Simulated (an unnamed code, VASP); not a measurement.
**MgSe: VASP beside the unnamed code**

One calculation is typed for both programs; each brings its own data sets and cutoff. How far apart do they land? The cell is taken from a series of runs on this material, whose earlier steps may have relaxed or scaled it; both programs get it as it stands.

Main program and level: unnamed code; plane waves, with VASP 6.6.1 beside it; single point at PBE.

**1. Starting point**

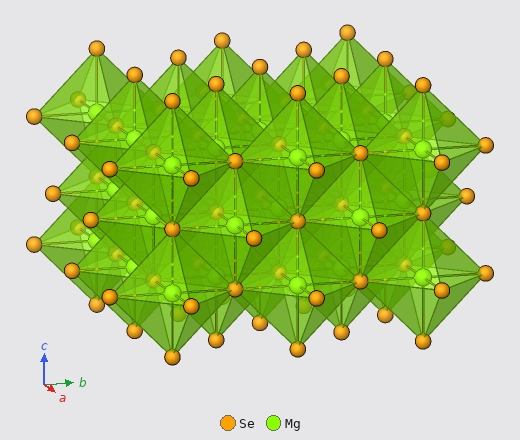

The cell as given, slightly off an axis (selenium orange, magnesium green). 2×2×1 cells are drawn. This picture shows the conventional cell, with its axes. Some periodic images of atoms are drawn too.

Structure file:

```cif
data_structure
_symmetry_space_group_name_H-M 'Fm-3m'
_symmetry_Int_Tables_number 225
_cell_length_a 5.4510
_cell_length_b 5.4510
_cell_length_c 5.4510
_cell_angle_alpha 90.000
_cell_angle_beta 90.000
_cell_angle_gamma 90.000
_cell_volume 161.97
loop_
_atom_site_label
_atom_site_type_symbol
_atom_site_symmetry_multiplicity
_atom_site_Wyckoff_symbol
_atom_site_fract_x
_atom_site_fract_y
_atom_site_fract_z
_atom_site_occupancy
Se1 Se 4 b 0.50000 0.00000 0.00000 1
Mg1 Mg 4 a 0.00000 0.00000 0.00000 1
```

**2. VASP: single point, PBE**

A single point gives forces, pressure and levels at one fixed geometry, so differences don't come from the geometry; what else differs is listed under the comparison.

Lines of VASP's logs that name or quote its potential files are left out.

Contents of INCAR:

```
SYSTEM = MgSe
PREC = Accurate
ENCUT = 400
EDIFF = 1E-06
NELM = 100
ISMEAR = -1
SIGMA = 0.02
LREAL = .FALSE.
ALGO = Normal
GGA = PE
NBANDS = 10
LORBIT = 11
LWAVE = .FALSE.
LCHARG = .FALSE.
KPAR = 4
ISIF = 2
```

Contents of POSCAR:

```
MgSe
1.0
    0.0000000000      2.7255000000      2.7255000000
    2.7255000000      0.0000000000      2.7255000000
    2.7255000000      2.7255000000      0.0000000000
Se Mg
1 1
Direct
    0.5000000000      0.5000000000      0.5000000000
    0.0000000000      0.0000000000      0.0000000000
```

Contents of KPOINTS:

```
Automatic mesh
0
Gamma
8 8 8
0 0 0
```

The projector-augmented-wave data sets are Se and Mg (PBE family, release 64).

The run is started by

```console
$ mpirun -np 4 vasp_std
```

Numbers of over 12 decimals in the logs are rounded to 6 here.

Output:

```text
[banner, memory and clock lines left out]
running    4 mpi-ranks, on    1 nodes
 distrk:  each k-point on    1 cores,    4 groups
 distr:  one band on    1 cores,    1 groups

 POSCAR found type information on POSCAR SeMg
 POSCAR found :  2 types and       2 ions
 LDA part: xc-table for (Slater+PW92), standard interpolation
 POSCAR, INCAR and KPOINTS ok, starting setup
 FFT: planning ... GRIDC
 FFT: planning ... GRID_SOFT
 FFT: planning ... GRID
 WAVECAR not read
 entering main loop
       N       E                     dE             d eps       ncg     rms          rms(c)
DAV:   1     0.177712402410E+02    0.17771E+02   -0.30064E+03   628   0.513E+02
DAV:   2    -0.675092188978E+01   -0.24522E+02   -0.23495E+02   728   0.887E+01
DAV:   3    -0.777722901925E+01   -0.10263E+01   -0.10254E+01   696   0.197E+01
DAV:   4    -0.778222369910E+01   -0.49947E-02   -0.49944E-02   678   0.164E+00
DAV:   5    -0.778225557098E+01   -0.31872E-04   -0.31872E-04   690   0.125E-01    0.299E+00
DAV:   6    -0.752593705667E+01    0.25632E+00   -0.46735E-01   608   0.276E+00    0.190E+00
DAV:   7    -0.748368321730E+01    0.42254E-01   -0.21201E-01   634   0.199E+00    0.947E-01
DAV:   8    -0.748330556081E+01    0.37766E-03   -0.96980E-03   636   0.564E-01    0.246E-01
DAV:   9    -0.748322300075E+01    0.82560E-04   -0.25160E-04   660   0.926E-02    0.123E-01
DAV:  10    -0.748323322471E+01   -0.10224E-04   -0.14976E-04   644   0.557E-02    0.253E-02
DAV:  11    -0.748322955656E+01    0.36682E-05   -0.21063E-05   624   0.199E-02    0.679E-03
DAV:  12    -0.748322979505E+01   -0.23850E-06   -0.78169E-07   402   0.537E-03
   1 F= -.74832298E+01 E0= -.74832298E+01  d E =-.444254E-11
```

From OUTCAR (step 2):

```text
ion  position               nearest neighbor table
   1  0.500  0.500  0.500-   2 2.73   2 2.73   2 2.73   2 2.73   2 2.73   2 2.73
   2  0.000  0.000  0.000-   1 2.73   1 2.73   1 2.73   1 2.73   1 2.73   1 2.73

  LATTYP: Found a face centered cubic cell.
 ALAT       =     5.4510000000

 Subroutine GETGRP returns: Found 48 space group operations
 (whereof 48 operations were pure point group operations)

The static configuration has the point symmetry O_h .

 Found     29 irreducible k-points:

   k-points           NKPTS =     29   k-points in BZ     NKDIM =     29   number of bands    NBANDS=     10

   dimension x,y,z NGX =    28 NGY =   28 NGZ =   28
   dimension x,y,z NGXF=    56 NGYF=   56 NGZF=   56

   ENCUT  =  400.0 eV  29.40 Ry    5.42 a.u.   6.29  6.29  6.29*2*pi/ulx,y,z

   NELECT =       8.0000    total number of electrons

 k-points in reciprocal lattice and weights: Automatic mesh
   0.00000000  0.00000000  0.00000000       0.002
   0.12500000  0.00000000  0.00000000       0.016
   0.25000000  0.00000000  0.00000000       0.016
   0.37500000  0.00000000  0.00000000       0.016
   0.50000000  0.00000000  0.00000000       0.008
   0.12500000  0.12500000  0.00000000       0.012
   0.25000000  0.12500000  0.00000000       0.047
   0.37500000  0.12500000  0.00000000       0.047
   0.50000000  0.12500000  0.00000000       0.047
[...]
-0.37500000  0.50000000  0.12500000       0.023
  -0.25000000  0.50000000  0.25000000       0.012

 average (electrostatic) potential at core
       1 -53.7032       2 -38.0129

 E-fermi :   3.6482

 k-point     1 :       0.0000    0.0000    0.0000
  band No.  band energies     occupation
      1      -9.7157      2.00000
      2       3.2286      2.00000
      3       3.2286      2.00000
      4       3.2286      2.00000
      5       5.8261      0.00000
      6      10.6403      0.00000
      7      10.6403      0.00000
      8      10.6403      0.00000
      9      13.1990      0.00000
    ...

 k-point     2 :       0.1250    0.0000    0.0000
  band No.  band energies     occupation
      1      -9.5828      2.00000
      2       2.0097      2.00000
      3       3.1276      2.00000
      4       3.1276      2.00000
      5       6.7913      0.00000
      6      10.3284      0.00000
      7      10.8656      0.00000
      8      10.8656      0.00000
      9      12.1950      0.00000
    ...

 k-point     3 :       0.2500    0.0000    0.0000
  band No.  band energies     occupation
      1      -9.2265      2.00000
      2       0.2127      2.00000
      3       2.9089      2.00000
      4       2.9089      2.00000
      5       7.3528      0.00000
      6      10.2996      0.00000
      7      10.2997      0.00000
      8      10.9994      0.00000
      9      12.8104      0.00000
    ...

  Total        0.4774239      0.4774239      0.4774239     -0.0000000     -0.0000000     -0.0000000
  in kB       18.8906173     18.8906173     18.8906173     -0.0000000     -0.0000000     -0.0000000
  external PRESSURE =      18.8906173 kB  Pullay stress =       0.0000000 kB

  energy-cutoff  :      400.00
  volume of cell :       40.49
      direct lattice vectors                 reciprocal lattice vectors
     0.000000000  2.725500000  2.725500000    -0.183452578  0.183452578  0.183452578
     2.725500000  0.000000000  2.725500000     0.183452578 -0.183452578  0.183452578
     2.725500000  2.725500000  0.000000000     0.183452578  0.183452578 -0.183452578

 POSITION                                       TOTAL-FORCE (eV/Angst)
 -----------------------------------------------------------------------------------
      2.72550      2.72550      2.72550         0.000000      0.000000     -0.000000
      0.00000      0.00000      0.00000        -0.000000     -0.000000      0.000000
 -----------------------------------------------------------------------------------
    total drift:                                0.000000      0.000000      0.000000

  FREE ENERGIE OF THE ION-ELECTRON SYSTEM (eV)
  ---------------------------------------------------
  free  energy   TOTEN  =        -7.4832297951 eV

  energy  without entropy=       -7.4832297950  energy(sigma->0) =       -7.48322980

 total charge
# of ion       s       p       d       tot
------------------------------------------
    1        1.434   2.507   0.012   3.954
    2        0.142   0.122   0.034   0.298
--------------------------------------------------
tot          1.576   2.629   0.046   4.251

[... 3 further parts left out ...]
```

The run ends at a pressure of 1.89 GPa.

**3. The unnamed code: single point, PBE**

The unnamed code runs on its default PAW (the set named soft_2) files.

The same cell, functional, mesh and smearing now go to the unnamed code, which takes its cutoff from its data sets.

Contents of input.yaml:

```yaml
crystal:
  lattice:
    - [0.0, 2.7255, 2.7255]
    - [2.7255, 0.0, 2.7255]
    - [2.7255, 2.7255, 0.0]
  atoms:
    - { symbol: Se, position: [0.5, 0.5, 0.5] }
    - { symbol: Mg, position: [0.0, 0.0, 0.0] }
kpoints:
  mp_grid: { grid: [8, 8, 8] }
  band_path:
    path:
      - [[0.0, 0.0, 0.0], [0.5, 0.0, 0.5], [0.625, 0.25, 0.625]]
      - [[0.375, 0.375, 0.75], [0.0, 0.0, 0.0], [0.5, 0.5, 0.5], [0.5, 0.25, 0.75], [0.5, 0.0, 0.5]]
    npoints: 11
scf:
  occupations: { method: fermi_dirac, width: 0.02 }
  n_extra_bands: 12
hamiltonian:
  xc: pbe
  pseudopotentials: { kind: paw }
output:
  forces: true
  stress: true
  dos:
    projected: true
    de: 0.05
    e_range: [-30, 12]
    nscf_kmesh: { grid: [12, 12, 12] }
  fatbands: true
```

The run is started by

```console
$ dft run input.yaml --threads 8 --pin off --max-ram 20480MiB --backend cpu --events-out ev --progress --plain --runs-dir out
```

Output:

```text
scf.n_extra_bands = 12 over 13 filled bands (N_el = 26.0): the run solves 25 bands
Engine: dft, aarch64-unknown-linux-gnu
Pseudopotentials: kind: paw
Pseudopotential: Se, paw, valence charge 16, recommended cutoff 420 eV (normal), Se.paw
Pseudopotential: Mg, paw, valence charge 10, recommended cutoff 420 eV (normal), Mg.paw
Functional definition: PBE
  parameter kappa = 0.804
  parameter beta = 0.066725
  exchange = pbe_x(kappa = kappa, mu = beta*pi^2/3)
  correlation = pbe_c(beta = beta)
Crystal: 2 atoms, lattice volume = 40.492 Å³
Basis set: ecut = 420 eV, 749 PW (Γ), exchange–correlation on 54×54×54 points (8 copies of the dense FFT grid, shifted against one another)
Bands: 25, of which v1, the nominal top of the filled ones, is band 13 counted from 1 (12 counted from 0)
Symmetry: 48 space group operations
Space group: Fm-3m (ITA 225), of the structure as read, at distance tolerance 3.4e-5 Å
k-points: 29 of 512
Non-local potential: Se, projectors of the file, l = 0: 2, l = 1: 2, l = 2: 3, l = 3: 1
Non-local potential: Mg, projectors of the file, l = 0: 3, l = 1: 2, l = 2: 1
PAW form: soft (Blöchl's): semilocal exchange-correlation on the pseudo side does not see the compensation charge
PAW one-centre angular grid: Se, 590 points (default); XC on 64 Gauss nodes
PAW one-centre angular grid: Mg, 110 points (default); XC on 64 Gauss nodes
Initial density: superposition of atomic densities (neutral atoms: chi_scale 0, normalization atom), corrected by the library's trained network
Initial wavefunctions: pseudopotential atomic-orbital guess
Functional: x = pbe(κ = 0.804, μ = 0.219515), c = pbe(β = 0.066725)
SCF iter   1: F=—  HF=-7395.355342 eV  |F-HF|=—  |Δ(HF+E_count)|=         —  Δρ=7.38e-4  dr2=2.62e-4  ethr=1.77e-3  ⟨swp⟩=6.1  Hψ=3434  notcnv=0  defer=43
preconditioner: auto → none  [insulator: Δε(μ)=1.806 eV  Ē_g=17.346 eV  σ=0.020 eV  W_gap=1.00  n_scr=14 (ndim 8)  ℏωp=16.5 eV  f_vac=0.000  D(μ)=0.00/eV (n_scr^D=0)  ε∞_Penn≈1.9]
SCF iter   2: F=—  HF=-7395.355375 eV  |F-HF|=—  |Δ(HF+E_count)|=   3.38e-5  Δρ=4.89e-4  dr2=1.45e-4  ethr=1.01e-6  ⟨swp⟩=2.7  Hψ=1361  notcnv=0  defer=110
SCF iter   3: F=—  HF=-7395.355433 eV  |F-HF|=—  |Δ(HF+E_count)|=   5.77e-5  Δρ=4.78e-4  dr2=1.39e-4  ethr=5.57e-7  ⟨swp⟩=2.0  Hψ=1077  notcnv=0  defer=110
SCF iter   4: F=—  HF=-7395.355365 eV  |F-HF|=—  |Δ(HF+E_count)|=   6.79e-5  Δρ=1.26e-4  dr2=7.71e-6  ethr=5.34e-7  ⟨swp⟩=2.6  Hψ=848  notcnv=0  defer=110
SCF iter   5: F=—  HF=-7395.355376 eV  |F-HF|=—  |Δ(HF+E_count)|=   1.06e-5  Δρ=2.20e-5  dr2=2.92e-7  ethr=2.97e-8  ⟨swp⟩=2.1  Hψ=717  notcnv=0  defer=110
SCF iter   6: F=-7395.355376 eV  HF=-7395.355376 eV  |F-HF|=8.64e-9  |Δ(HF+E_count)|=   1.64e-8  Δρ=4.44e-6  dr2=1.35e-8  ethr=3.85e-10  ⟨swp⟩=8.0  Hψ=3179  notcnv=0
SCF 1 converged in 6 iterations: F = -7395.355376 eV  dr2 = 1.35e-8
  greatest PAW one-centre occupation: 1.000 electrons in one spin orbital (limit 2), on the Mg atom at site 1 (counted from 0), in its partial waves of l = 0
NSCF: frozen V_eff on 68 k-points
NSCF: frozen V_eff on 72 k-points
SCF converged after 6 iterations
Free energy (F): -7395.355376 eV
Harris-Foulkes:  -7395.355376 eV  (|F-HF|=8.64e-9)
Internal energy: -7395.355376 eV  (E = F + TS)
E sigma→0 (E₀):  -7395.355376 eV
Fermi energy:    8.678724 eV
--- Per-component energies (eV) ---
  E_band       = -700.562758
  E_kinetic    = 197.082463
  E_local      = -3822.643314  (includes V_loc(G=0)·N_el)
  E_nonlocal   = -501.523196
  E_hartree    = 1686.460479
  E_xc         = -134.855946
  E_vxc        = -137.822866  (∫ρ·V_xc dr)
  E_paw        = -2203.417378  (= ΣΔE_a)
  E_vpaw       = 191.418556  (= ΣTr[D̂ρ^β])
  E_aug_tail   = -0.000606  (compensation charges beyond the density's cutoff)
  E_ewald      = -2616.457878
  E_smearing   = -0.000000  (= −TS)
  E_closure    = -0.000000  (closes the sum)
  Σ components = -7395.355376   (vs F -7395.355376, Δ=0.00e0)
--- Forces (eV/Å), atoms counted from 1 ---
  atom   1  Se    -0.00000000    -0.00000000    -0.00000000
  atom   2  Mg    -0.00000000     0.00000000     0.00000000
  max |Σ_I F_I| component: 1.71e-30 eV/Å
--- Stress (GPa, compression-positive) ---
        2.030349       0.000000      -0.000000
       -0.000000       2.030349       0.000000
        0.000000       0.000000       2.030349
  P = ⅓ Tr σ = 2.0303 GPa (20.303 kbar)
--- Band table (eV; the first three rows and the last of 29) ---
  k-point 0: bands = [... 9 lower, -5.1802, 7.7656, 7.7656, 7.7656, 10.3729, 15.1900, 15.1900, 15.1900, ... 8 higher]
  k-point 1: bands = [... 9 lower, -5.0468, 6.5499, 7.6646, 7.6646, 11.3365, 14.8750, 15.4164, 15.4164, ... 8 higher]
  k-point 2: bands = [... 9 lower, -4.6894, 4.7557, 7.4459, 7.4459, 11.8989, 14.8565, 14.8565, 15.5443, ... 8 higher]
  k-point 28: bands = [... 9 lower, -3.7031, 4.4548, 4.4548, 5.2191, 12.3213, 14.7673, 15.3430, 15.3430, ... 8 higher]
```

It took 1.2 s on 8 threads of Arm Neoverse V1, shared host; peak memory 0.25 GiB.

**4. Comparison**

Known differences besides the PAW data sets themselves: the data sets hold 26 valence electrons in the unnamed code (default PAW (the set named soft_2) files) and 8 in VASP; the cutoff is 420 eV in the unnamed code and 400 eV in VASP; VASP leaves aspherical gradient terms in its spheres out (LASPH is not set), the unnamed code keeps them. Total energies have different zeros and are not compared.

Compared:

| quantity | unnamed code | VASP | difference |
| --- | --- | --- | --- |
| pressure (GPa) | 2.03 | 1.89 | +0.14 |
| gap on the k mesh (eV) | 1.825 | 1.802 | +0.022 |

**5. Results**

```
difference in gap on the k mesh (single point, PBE) : 0.022 eV
```

**Reading.** The difference in gap on the k mesh is 0.022 eV (single point, PBE), within the 0.08 eV picked in this series as the mark of a large difference. Differences of this kind measure data sets and numerical settings, not the functional's error against experiment.

[Lines on the potential files, build, host, timing and source positions are cut from VASP's logs without a mark.]

[Logs are printed without paths, hosts, clocks, repeated set-up lines and the standing remarks that a program may print on its own settings, such as how far it seeks lower states.]

[Hosts, paths, dates, database ids (printed as entryN), source tags and the programs' standing remarks are cut or masked in the printed files.]
